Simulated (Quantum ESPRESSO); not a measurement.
# Structure of Al₂FeO₄

Hercynite (Al₂FeO₄) in the cubic space group Fd3̄m, with a = 8.027 Å. The picture shows the structure after relaxing cell and atoms with LDA in Quantum ESPRESSO.

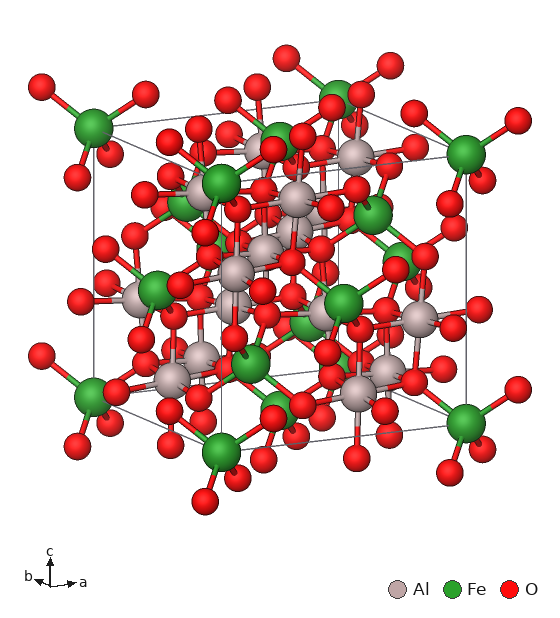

Thin lines mark the conventional cell. Atoms beyond the cell are drawn where they complete the neighbours of those inside.

## Read from the plot

1. By how many O atoms is Al surrounded, and in which shape?
2. How many O atoms surround each Fe, and how are they arranged?
3. And seen from O: to which atoms is it bound?

## Answers

1. Six O, at the corners of a distorted octahedron, 1.90 Å away.
2. Four O, at the corners of a regular tetrahedron, 1.94 Å away.
3. To three Al and one Fe.

Cost of the run (Quantum ESPRESSO's pw.x, cell relaxation, LDA, spin-polarised, Al2FeO4, 14 atoms, k-mesh 4×4×4, cutoff 1224.5 eV): 8.9 min of wall time on 4 MPI ranks of Arm Neoverse V1, shared host.

[This study's Quantum ESPRESSO runs used version 7.5.]
